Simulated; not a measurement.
## Molecular dynamics, with input and output: C3H7FSn (part 1 of 2)

C3H7FSn, computed with RKS r2SCAN-d3bjatm/def2-SVP.

The geometry comes from this level: PBE0-D4/def2-TZVP. Figures and captions count atoms from 1; the log counts them from 0 in places.

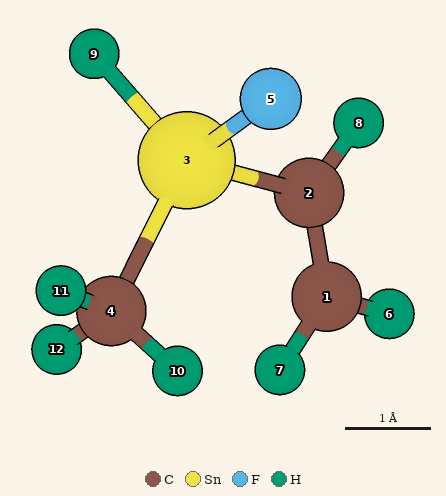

*The structure as given in the input (ball-and-stick view, seen at a tilt; atoms are numbered from 1 in the order of the input). Sticks mark near contacts.*

### Input file
```yaml
crystal:
  periodic: [false, false, false]
  atoms:
    - {symbol: C, position_ang: [-2.044548, -0.400629, -0.066999]}
    - {symbol: C, position_ang: [-1.328618, 0.118828, 0.923564]}
    - {symbol: Sn, position_ang: [0.774891, 0.315301, 0.790179]}
    - {symbol: C, position_ang: [1.520616, -0.224112, -1.126013]}
    - {symbol: F, position_ang: [1.121786, 2.213675, 0.940764]}
    - {symbol: H, position_ang: [-3.125107, -0.505392, -0.002365]}
    - {symbol: H, position_ang: [-1.594409, -0.744748, -0.994689]}
    - {symbol: H, position_ang: [-1.834618, 0.448908, 1.827288]}
    - {symbol: H, position_ang: [1.626219, -0.340818, 2.118074]}
    - {symbol: H, position_ang: [0.955914, 0.299876, -1.897001]}
    - {symbol: H, position_ang: [2.569322, 0.063896, -1.195009]}
    - {symbol: H, position_ang: [1.435655, -1.299883, -1.283695]}
basis:
  gaussian: {orbitals: def2-SVP}
hamiltonian: {xc: {name: r2SCAN}, dispersion: d3bjatm}
md: {timestep: 0.5 fs, n_steps: 30, ensemble: nve, temperature: 700, initial_velocities: maxwell_boltzmann, seed: 441}
```

Launch command:
```bash
dft run in.yaml --threads 4 --pin off --events-out ev --progress --plain --max-ram 10444MiB
```

### Output
```
Functional definition: r2SCAN
  name "r2SCAN"
  cite "Furness, Kaplan, Ning, Perdew & Sun, J. Phys. Chem. Lett. 11, 8208 (2020) doi:10.1021/acs.jpclett.0c02405"
  cite "Furness, Kaplan, Ning, Perdew & Sun, J. Phys. Chem. Lett. 11, 9248 (2020) doi:10.1021/acs.jpclett.0c03077"
  parent r2scan
  parameter k0 = 0.174
  parameter k1 = 0.065
  parameter a1 = 4.9479
  exchange = r2scan_x(k0 = k0, k1 = k1, a1 = a1)
  correlation = r2scan_c
1319 factors; their error is unknown
mean field evaluation 1: about -11755.1321 eV, gradient 7.2e1 eV
mean field evaluation 2: about -11738.0284 eV, gradient 1.1e2 eV
mean field evaluation 4: about -11767.3285 eV, gradient 8.4e0 eV
mean field evaluation 8: about -11767.4812 eV, gradient 1.7e-1 eV
mean field evaluation 16: about -11767.4351 eV, gradient 2.2e-4 eV
mean field -11767.43508741 eV, -432.4452632084 hartree, gradient 1.5e-5 eV, S^2 0.000000; 0 other end points of the search recorded, 0 dependent functions left out
the calculation of the forces begins
reference -11767.43509973 eV, -432.4452636613 hartree; 28, 28 occupied and 89, 89 virtual orbitals, 1319 factors
md step     0: t =     0.00 fs  T =   700.0 K  F+E_penalty+E_count = -11767.50647830 eV  E_kin = 0.904820 eV  conserved = -11766.60165831 eV  (29 SCF iters)
these checks for a lower state are left out or cut short: starts, cluster_reference, orbital_swaps, neighbouring_geometries, increment
1319 factors; their error is unknown
mean field -11767.40656494 eV, -432.4442150270 hartree, gradient 1.2e-5 eV, S^2 0.000000; 0 other end points of the search recorded, 0 dependent functions left out
the calculation of the forces begins
reference -11767.40657726 eV, -432.4442154796 hartree; 28, 28 occupied and 89, 89 virtual orbitals, 1319 factors
md step     1: t =     0.50 fs  T =   678.2 K  F+E_penalty+E_count = -11767.47795287 eV  E_kin = 0.876587 eV  conserved = -11766.60136554 eV  (32 SCF iters)
[... from here on the SCF iterations and repeated set-up lines of each step are left out, up to the last step ...]
md step     2: t =     1.00 fs  T =   624.4 K  F+E_penalty+E_count = -11767.40716268 eV  E_kin = 0.807090 eV  conserved = -11766.60007226 eV  (32 SCF iters)
md step     3: t =     1.50 fs  T =   554.6 K  F+E_penalty+E_count = -11767.31507611 eV  E_kin = 0.716834 eV  conserved = -11766.59824251 eV  (32 SCF iters)
md step     4: t =     2.00 fs  T =   489.9 K  F+E_penalty+E_count = -11767.23015064 eV  E_kin = 0.633298 eV  conserved = -11766.59685263 eV  (32 SCF iters)
md step     5: t =     2.50 fs  T =   446.4 K  F+E_penalty+E_count = -11767.17375491 eV  E_kin = 0.577063 eV  conserved = -11766.59669167 eV  (32 SCF iters)
md step     6: t =     3.00 fs  T =   426.3 K  F+E_penalty+E_count = -11767.14871264 eV  E_kin = 0.551080 eV  conserved = -11766.59763276 eV  (32 SCF iters)
md step     7: t =     3.50 fs  T =   419.4 K  F+E_penalty+E_count = -11767.14098156 eV  E_kin = 0.542166 eV  conserved = -11766.59881573 eV  (33 SCF iters)
md step     8: t =     4.00 fs  T =   412.0 K  F+E_penalty+E_count = -11767.13201043 eV  E_kin = 0.532521 eV  conserved = -11766.59948936 eV  (33 SCF iters)
md step     9: t =     4.50 fs  T =   395.0 K  F+E_penalty+E_count = -11767.11010315 eV  E_kin = 0.510610 eV  conserved = -11766.59949347 eV  (32 SCF iters)
md step    10: t =     5.00 fs  T =   367.1 K  F+E_penalty+E_count = -11767.07355737 eV  E_kin = 0.474473 eV  conserved = -11766.59908398 eV  (33 SCF iters)
md step    11: t =     5.50 fs  T =   331.8 K  F+E_penalty+E_count = -11767.02743620 eV  E_kin = 0.428865 eV  conserved = -11766.59857156 eV  (33 SCF iters)
md step    12: t =     6.00 fs  T =   294.7 K  F+E_penalty+E_count = -11766.97907382 eV  E_kin = 0.380949 eV  conserved = -11766.59812437 eV  (32 SCF iters)
md step    13: t =     6.50 fs  T =   261.2 K  F+E_penalty+E_count = -11766.93542043 eV  E_kin = 0.337668 eV  conserved = -11766.59775270 eV  (33 SCF iters)
md step    14: t =     7.00 fs  T =   236.1 K  F+E_penalty+E_count = -11766.90261819 eV  E_kin = 0.305217 eV  conserved = -11766.59740143 eV  (33 SCF iters)
md step    15: t =     7.50 fs  T =   224.0 K  F+E_penalty+E_count = -11766.88655366 eV  E_kin = 0.289493 eV  conserved = -11766.59706054 eV  (33 SCF iters)
md step    16: t =     8.00 fs  T =   228.9 K  F+E_penalty+E_count = -11766.89274990 eV  E_kin = 0.295909 eV  conserved = -11766.59684056 eV  (32 SCF iters)
md step    17: t =     8.50 fs  T =   253.5 K  F+E_penalty+E_count = -11766.92456062 eV  E_kin = 0.327615 eV  conserved = -11766.59694528 eV  (30 SCF iters)
md step    18: t =     9.00 fs  T =   296.0 K  F+E_penalty+E_count = -11766.98014403 eV  E_kin = 0.382609 eV  conserved = -11766.59753518 eV  (32 SCF iters)
md step    19: t =     9.50 fs  T =   349.4 K  F+E_penalty+E_count = -11767.05021622 eV  E_kin = 0.451635 eV  conserved = -11766.59858147 eV  (31 SCF iters)
md step    20: t =    10.00 fs  T =   401.4 K  F+E_penalty+E_count = -11767.11870346 eV  E_kin = 0.518881 eV  conserved = -11766.59982252 eV  (31 SCF iters)
md step    21: t =    10.50 fs  T =   438.0 K  F+E_penalty+E_count = -11767.16693237 eV  E_kin = 0.566099 eV  conserved = -11766.60083300 eV  (31 SCF iters)
md step    22: t =    11.00 fs  T =   448.0 K  F+E_penalty+E_count = -11767.18027817 eV  E_kin = 0.579125 eV  conserved = -11766.60115365 eV  (31 SCF iters)
md step    23: t =    11.50 fs  T =   429.1 K  F+E_penalty+E_count = -11767.15514982 eV  E_kin = 0.554666 eV  conserved = -11766.60048350 eV  (31 SCF iters)
md step    24: t =    12.00 fs  T =   390.0 K  F+E_penalty+E_count = -11767.10313507 eV  E_kin = 0.504159 eV  conserved = -11766.59897573 eV  (32 SCF iters)
md step    25: t =    12.50 fs  T =   348.7 K  F+E_penalty+E_count = -11767.04807071 eV  E_kin = 0.450683 eV  conserved = -11766.59738736 eV  (32 SCF iters)
md step    26: t =    13.00 fs  T =   323.2 K  F+E_penalty+E_count = -11767.01440308 eV  E_kin = 0.417726 eV  conserved = -11766.59667750 eV  (31 SCF iters)
md step    27: t =    13.50 fs  T =   321.8 K  F+E_penalty+E_count = -11767.01312040 eV  E_kin = 0.415932 eV  conserved = -11766.59718849 eV  (32 SCF iters)
md step    28: t =    14.00 fs  T =   339.1 K  F+E_penalty+E_count = -11767.03671274 eV  E_kin = 0.438357 eV  conserved = -11766.59835608 eV  (32 SCF iters)
md step    29: t =    14.50 fs  T =   361.9 K  F+E_penalty+E_count = -11767.06714581 eV  E_kin = 0.467816 eV  conserved = -11766.59932993 eV  (32 SCF iters)
these checks for a lower state are left out or cut short: starts, cluster_reference, orbital_swaps, neighbouring_geometries, increment
1319 factors; their error is unknown
mean field -11767.01756854 eV, -432.4299196727 hartree, gradient 1.0e-5 eV, S^2 0.000000; 0 other end points of the search recorded, 0 dependent functions left out
the calculation of the forces begins
reference -11767.01758096 eV, -432.4299201293 hartree; 28, 28 occupied and 89, 89 virtual orbitals, 1319 factors
1319 factors; their error is unknown
mean field evaluation 256: about -11766.9085 eV, gradient 8.3e0 eV
mean field -11767.01756854 eV, -432.4299196727 hartree, gradient 1.4e-5 eV, S^2 0.000000; 1 other end points of the search recorded, 0 dependent functions left out
the calculation of the forces begins
reference -11767.01758096 eV, -432.4299201293 hartree; 28, 28 occupied and 89, 89 virtual orbitals, 1319 factors
md step    30: t =    15.00 fs  T =   378.1 K  F+E_penalty+E_count = -11767.08837603 eV  E_kin = 0.488691 eV  conserved = -11766.59968509 eV  (29 SCF iters)
```

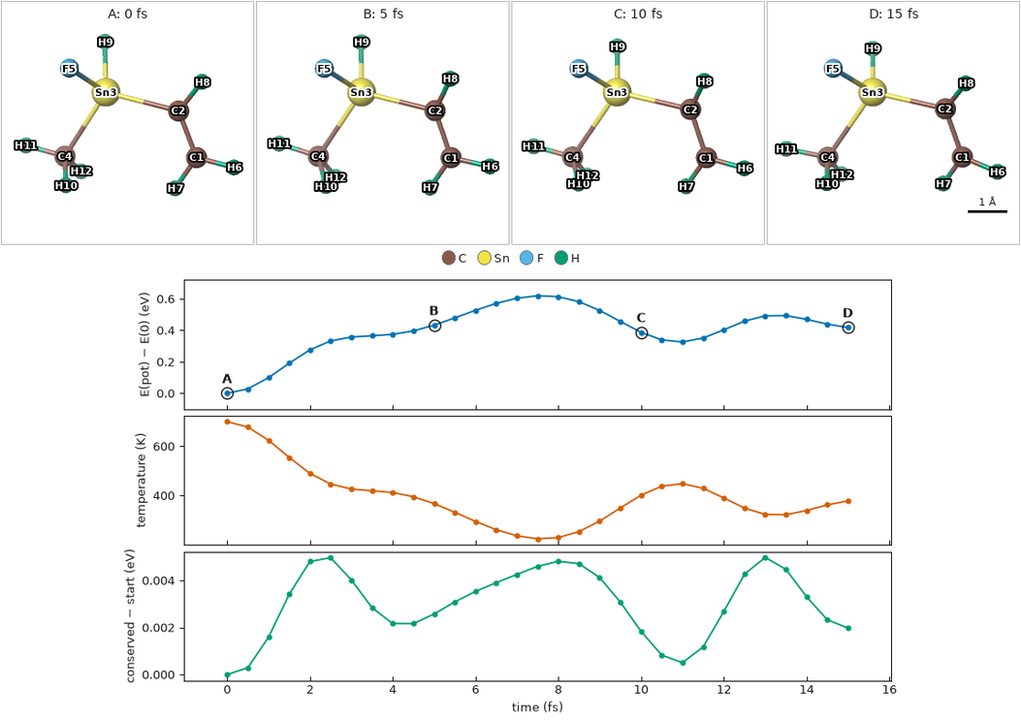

*Frames of the molecular dynamics (ball-and-stick, seen at a tilt) above the curves, on which the letters mark them.*

The trajectory kept here has 31 frames over 15 fs. The temperature starts at 700 K, ranges from 224 to 700 K and averages 346 K over the second half. The potential energy ends 0.418 eV above its first value. The conserved quantity stays within 0.005 eV. After an unweighted best fit of the last frame on the first, the root-mean-square displacement is 0.17 Å, and H7 has moved furthest (0.32 Å).

```
Total energy: -11767.08838845 eV, -432.4325222567 hartree
Atom 0 at    -2.013088    -0.439832    -0.052375 Å, force     0.276650     0.068324     1.091125 eV/Å
Atom 1 at    -1.322557     0.105986     0.986145 Å, force    -1.850320     0.644419    -0.779266 eV/Å
Atom 2 at     0.749179     0.324996     0.794670 Å, force     0.784554    -1.442652    -1.277486 eV/Å
Atom 3 at     1.596257    -0.212278    -1.184304 Å, force     0.002452     0.194755    -0.450429 eV/Å
Atom 4 at     1.194300     2.173750     0.926716 Å, force     0.166130     1.178531     0.212590 eV/Å
Atom 5 at    -3.110352    -0.483065    -0.135680 Å, force     0.092483     0.148300     0.248149 eV/Å
Atom 6 at    -1.494510    -0.978847    -0.837797 Å, force     0.254437    -0.100088    -0.468104 eV/Å
Atom 7 at    -1.905581     0.690703     1.750959 Å, force     0.519500    -0.573138    -0.403329 eV/Å
Atom 8 at     1.585462    -0.514931     1.959511 Å, force     0.497276    -0.238392     0.808976 eV/Å
Atom 9 at     1.041642     0.459899    -1.902370 Å, force    -0.039878    -1.139064     0.205428 eV/Å
Atom 10 at     2.636320     0.182202    -1.340719 Å, force    -0.411815    -0.444698     0.703497 eV/Å
Atom 11 at     1.592913    -1.344312    -1.410825 Å, force    -0.291470     1.703704     0.108851 eV/Å
Dipole moment:    -0.279847    -0.457140    -0.167506 e Å
```

### Trajectory as extended XYZ (Å, eV, eV/Å), 31 frames, from step=0 to step=30
```
12
Properties=species:S:1:pos:R:3:forces:R:3 step=0 time_fs=0.0 energy=-11767.50648 temperature=700.0
C    -2.0445   -0.4006   -0.0670   -0.2002  -0.1271  -0.2570
C    -1.3286    0.1188    0.9236    0.3053   0.1108   0.2463
Sn    0.7749    0.3153    0.7902    0.0631  -0.2947   0.0970
C     1.5206   -0.2241   -1.1260   -0.0500  -0.0169   0.0903
F     1.1218    2.2137    0.9408    0.0934   0.5081   0.0380
H    -3.1251   -0.5054   -0.0024   -0.3759  -0.0365   0.0124
H    -1.5944   -0.7447   -0.9947    0.1551  -0.1215  -0.3299
H    -1.8346    0.4489    1.8273   -0.1780   0.1195   0.3288
H     1.6262   -0.3408    2.1181    0.0623  -0.0641   0.0987
H     0.9559    0.2999   -1.8970   -0.1718   0.1571  -0.2356
H     2.5693    0.0639   -1.1950    0.3147   0.0829  -0.0261
H     1.4357   -1.2999   -1.2837   -0.0181  -0.3176  -0.0628
12
Properties=species:S:1:pos:R:3:forces:R:3 step=1 time_fs=0.5 energy=-11767.47795 temperature=678.2
C    -2.0411   -0.4009   -0.0692   -0.7528   0.1349   0.7009
C    -1.3306    0.1157    0.9256    0.5032   0.2238   0.1983
Sn    0.7738    0.3162    0.7903    0.1513  -0.5233   0.1642
C     1.5256   -0.2220   -1.1278   -0.1545  -0.5371  -0.0221
F     1.1238    2.2102    0.9400    0.1094   0.5943   0.0537
H    -3.1215   -0.5105    0.0031   -0.3602  -0.0051  -0.0281
H    -1.5993   -0.7466   -0.9686    0.5939  -0.4604  -1.2123
H    -1.8186    0.4728    1.8268   -0.2880   0.0712   0.3519
H     1.6321   -0.3577    2.1212   -0.0178   0.0180  -0.0211
H     0.9401    0.2903   -1.8946   -0.0302   0.2197  -0.1935
H     2.5788    0.0651   -1.1900    0.1542   0.0602  -0.0980
H     1.4294   -1.3109   -1.3042    0.0916   0.2037   0.1062
12
Properties=species:S:1:pos:R:3:forces:R:3 step=2 time_fs=1.0 energy=-11767.40716 temperature=624.4
C    -2.0378   -0.4011   -0.0713   -1.3300   0.4170   1.6550
C    -1.3326    0.1125    0.9276    0.6625   0.3534   0.2006
Sn    0.7728    0.3170    0.7905    0.2391  -0.7494   0.2244
C     1.5306   -0.2201   -1.1297   -0.2656  -0.9713  -0.1566
F     1.1259    2.2068    0.9392    0.1250   0.6796   0.0693
H    -3.1188   -0.5155    0.0086   -0.3175   0.0281  -0.0741
H    -1.6027   -0.7496   -0.9454    1.0348  -0.8178  -2.0809
H    -1.8033    0.4968    1.8271   -0.3662   0.0036   0.3202
H     1.6380   -0.3746    2.1244   -0.0941   0.0987  -0.1332
H     0.9243    0.2812   -1.8926    0.1286   0.2644  -0.1298
H     2.5887    0.0665   -1.1853   -0.0174   0.0350  -0.1673
H     1.4233   -1.3215   -1.3244    0.2008   0.6587   0.2724
12
Properties=species:S:1:pos:R:3:forces:R:3 step=3 time_fs=1.5 energy=-11767.31508 temperature=554.6
C    -2.0347   -0.4012   -0.0731   -1.8410   0.6526   2.4353
C    -1.3344    0.1095    0.9297    0.7878   0.5040   0.2551
Sn    0.7718    0.3178    0.7906    0.3249  -0.9702   0.2744
C     1.5355   -0.2183   -1.1315   -0.3840  -1.3035  -0.2969
F     1.1279    2.2035    0.9385    0.1401   0.7637   0.0845
H    -3.1168   -0.5205    0.0138   -0.2574   0.0618  -0.1245
H    -1.6036   -0.7546   -0.9272    1.3951  -1.1275  -2.7724
H    -1.7889    0.5208    1.8282   -0.4150  -0.0859   0.2370
H     1.6436   -0.3913    2.1272   -0.1646   0.1758  -0.2344
H     0.9088    0.2727   -1.8909    0.2977   0.2959  -0.0524
H     2.5985    0.0680   -1.1810   -0.1872   0.0107  -0.2327
H     1.4178   -1.3305   -1.3440    0.3035   1.0225   0.4271
12
Properties=species:S:1:pos:R:3:forces:R:3 step=4 time_fs=2.0 energy=-11767.23015 temperature=489.9
C    -2.0320   -0.4012   -0.0743   -2.1865   0.7629   2.8661
C    -1.3360    0.1065    0.9318    0.8866   0.6753   0.3557
Sn    0.7707    0.3187    0.7908    0.4072  -1.1830   0.3118
C     1.5403   -0.2168   -1.1334   -0.5088  -1.5333  -0.4282
F     1.1300    2.2002    0.9378    0.1547   0.8458   0.0993
H    -3.1154   -0.5254    0.0188   -0.1903   0.0943  -0.1778
H    -1.6013   -0.7622   -0.9156    1.5852  -1.3105  -3.1177
H    -1.7755    0.5447    1.8298   -0.4404  -0.1957   0.1130
H     1.6488   -0.4075    2.1294   -0.2279   0.2480  -0.3225
H     0.8939    0.2650   -1.8894    0.4681   0.3200   0.0290
H     2.6079    0.0695   -1.1772   -0.3432  -0.0097  -0.2927
H     1.4129   -1.3371   -1.3626    0.3955   1.2859   0.5640
12
Properties=species:S:1:pos:R:3:forces:R:3 step=5 time_fs=2.5 energy=-11767.17375 temperature=446.4
C    -2.0298   -0.4011   -0.0750   -2.2995   0.6911   2.8470
C    -1.3374    0.1037    0.9341    0.9664   0.8620   0.4881
Sn    0.7697    0.3194    0.7910    0.4847  -1.3855   0.3355
C     1.5451   -0.2156   -1.1354   -0.6380  -1.6686  -0.5378
F     1.1321    2.1971    0.9370    0.1687   0.9258   0.1137
H    -3.1145   -0.5300    0.0233   -0.1257   0.1240  -0.2316
H    -1.5951   -0.7730   -0.9115    1.5478  -1.3088  -3.0208
H    -1.7631    0.5680    1.8317   -0.4500  -0.3208  -0.0358
H     1.6535   -0.4231    2.1309   -0.2828   0.3137  -0.3964
H     0.8802    0.2580   -1.8878    0.6303   0.3422   0.1054
H     2.6164    0.0710   -1.1741   -0.4758  -0.0239  -0.3462
H     1.4090   -1.3405   -1.3798    0.4739   1.4488   0.6789
12
Properties=species:S:1:pos:R:3:forces:R:3 step=6 time_fs=3.0 energy=-11767.14871 temperature=426.3
C    -2.0280   -0.4008   -0.0751   -2.1776   0.4338   2.4089
C    -1.3387    0.1011    0.9364    1.0329   1.0541   0.6323
Sn    0.7687    0.3202    0.7911    0.5569  -1.5760   0.3447
C     1.5497   -0.2147   -1.1376   -0.7681  -1.7189  -0.6158
F     1.1342    2.1941    0.9363    0.1821   1.0029   0.1276
H    -3.1139   -0.5344    0.0273   -0.0701   0.1499  -0.2839
H    -1.5852   -0.7869   -0.9146    1.2900  -1.1159  -2.5126
H    -1.7518    0.5906    1.8335   -0.4517  -0.4532  -0.1915
H     1.6575   -0.4380    2.1314   -0.3288   0.3723  -0.4555
H     0.8680    0.2519   -1.8859    0.7753   0.3670   0.1689
H     2.6239    0.0724   -1.1719   -0.5776  -0.0302  -0.3921
H     1.4063   -1.3405   -1.3954    0.5367   1.5143   0.7690
12
Properties=species:S:1:pos:R:3:forces:R:3 step=7 time_fs=3.5 energy=-11767.14098 temperature=419.4
C    -2.0267   -0.4004   -0.0747   -1.8797   0.0433   1.6966
C    -1.3397    0.0986    0.9388    1.0880   1.2386   0.7653
Sn    0.7677    0.3209    0.7913    0.6231  -1.7531   0.3395
C     1.5541   -0.2142   -1.1398   -0.8948  -1.6915  -0.6549
F     1.1364    2.1912    0.9356    0.1949   1.0769   0.1409
H    -3.1135   -0.5383    0.0306   -0.0267   0.1713  -0.3328
H    -1.5722   -0.8035   -0.9237    0.8786  -0.7802  -1.7338
H    -1.7416    0.6121    1.8349   -0.4521  -0.5839  -0.3375
H     1.6607   -0.4520    2.1309   -0.3655   0.4230  -0.4995
H     0.8577    0.2466   -1.8837    0.8956   0.3973   0.2135
H     2.6299    0.0737   -1.1706   -0.6438  -0.0274  -0.4294
H     1.4048   -1.3369   -1.4091    0.5824   1.4856   0.8321
12
Properties=species:S:1:pos:R:3:forces:R:3 step=8 time_fs=4.0 energy=-11767.13201 temperature=412.0
C    -2.0257   -0.4001   -0.0740   -1.4900  -0.4010   0.8932
C    -1.3406    0.0964    0.9414    1.1309   1.4023   0.8654
Sn    0.7667    0.3216    0.7915    0.6834  -1.9159   0.3200
C     1.5584   -0.2140   -1.1422   -1.0133  -1.5898  -0.6495
F     1.1385    2.1885    0.9350    0.2069   1.1474   0.1536
H    -3.1131   -0.5419    0.0331    0.0036   0.1881  -0.3769
H    -1.5571   -0.8219   -0.9370    0.4047  -0.3768  -0.8607
H    -1.7324    0.6323    1.8355   -0.4562  -0.7036  -0.4601
H     1.6631   -0.4650    2.1291   -0.3929   0.4653  -0.5287
H     0.8495    0.2423   -1.8809    0.9851   0.4348   0.2354
H     2.6344    0.0750   -1.1703   -0.6715  -0.0150  -0.4576
H     1.4047   -1.3297   -1.4209    0.6094   1.3643   0.8660
12
Properties=species:S:1:pos:R:3:forces:R:3 step=9 time_fs=4.5 energy=-11767.11010 temperature=395.0
C    -2.0251   -0.3998   -0.0731   -1.0815  -0.8266   0.1478
C    -1.3412    0.0945    0.9442    1.1591   1.5333   0.9149
Sn    0.7657    0.3223    0.7917    0.7374  -2.0635   0.2869
C     1.5625   -0.2142   -1.1447   -1.1185  -1.4136  -0.5957
F     1.1407    2.1859    0.9343    0.2182   1.2138   0.1655
H    -3.1128   -0.5450    0.0347    0.0213   0.2005  -0.4150
H    -1.5411   -0.8413   -0.9523   -0.0541   0.0253  -0.0362
H    -1.7244    0.6507    1.8349   -0.4669  -0.8044  -0.5494
H     1.6645   -0.4769    2.1261   -0.4109   0.4990  -0.5433
H     0.8437    0.2390   -1.8776    1.0398   0.4796   0.2324
H     2.6373    0.0763   -1.1711   -0.6600   0.0069  -0.4763
H     1.4061   -1.3193   -1.4305    0.6162   1.1497   0.8683
```

The run behind this (12 atoms in its input) took 23 s (wall time) on 4 threads of AMD EPYC 9R45. The host was shared, so the time is rough. The program was a development build.
